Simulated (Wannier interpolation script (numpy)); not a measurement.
# Pt: spin Hall effect against filling

Pt, cubic, space group Fm3̄m (No. 225), a = 3.922 Å. The run is a PBE calculation with spin–orbit coupling in Quantum ESPRESSO; Wannier functions (6 × 6 × 6 k-points) carry it to the 138 × 138 × 138 points of the sum, with Fermi occupations at 300 K. σ^z_xy is the flow along x of spin along z, driven by a field along y. Values are in (ħ/e) S/cm and double in the other common unit, ħ/2e. In this cubic crystal one number holds for every such set of perpendicular axes, up to the sign.

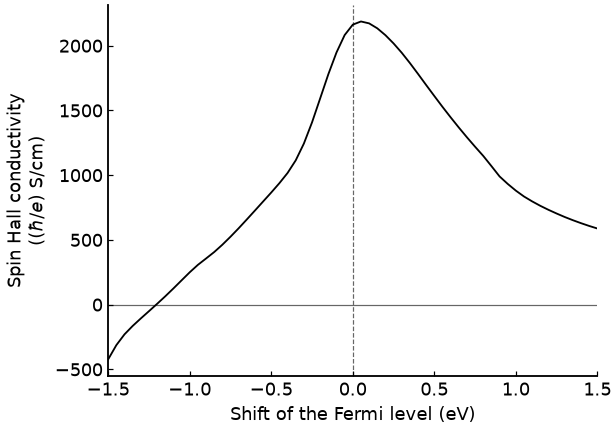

At the Fermi level the spin Hall conductivity is 2160 (ħ/e) S/cm. Within 0.1 eV to either side it stays between 1950 and 2190 (ħ/e) S/cm. The sign changes at about −1.20 eV. Other potentials or Wannier functions can move such values by a tenth or more. Across the transition series the intrinsic value tends to be negative up to about half filling of the d shell and positive beyond. Pt, with 10 valence electrons, follows that rule. Moving along the axis means filling or emptying the same bands, so it only hints at what an alloy would do. What impurities add to the effect isn't part of this sum.

Measured cost of this study's runs, whether or not they are used above (PBE, spin-orbit, Pt, 1 atom, cutoff 966 eV), on shared hosts:

| program | run | k-mesh | hardware | wall time |
| --- | --- | --- | --- | --- |
| Quantum ESPRESSO's pw.x | SCF | 9×9×9 | 4 MPI ranks of Intel Xeon Platinum 8488C (Sapphire Rapids) | 8.5 s |
| Quantum ESPRESSO's pw.x | states at fixed density | 6×6×6 | 4 MPI ranks of Intel Xeon Platinum 8488C (Sapphire Rapids) | 48 s |
| Wannier interpolation script | sums over meshes up to 138×138×138 | 6×6×6 | 4 threads of Intel Xeon Platinum 8488C (Sapphire Rapids) | 34 s |

Each time is that of one step. Some steps read the files of earlier runs, which need not all be listed here.
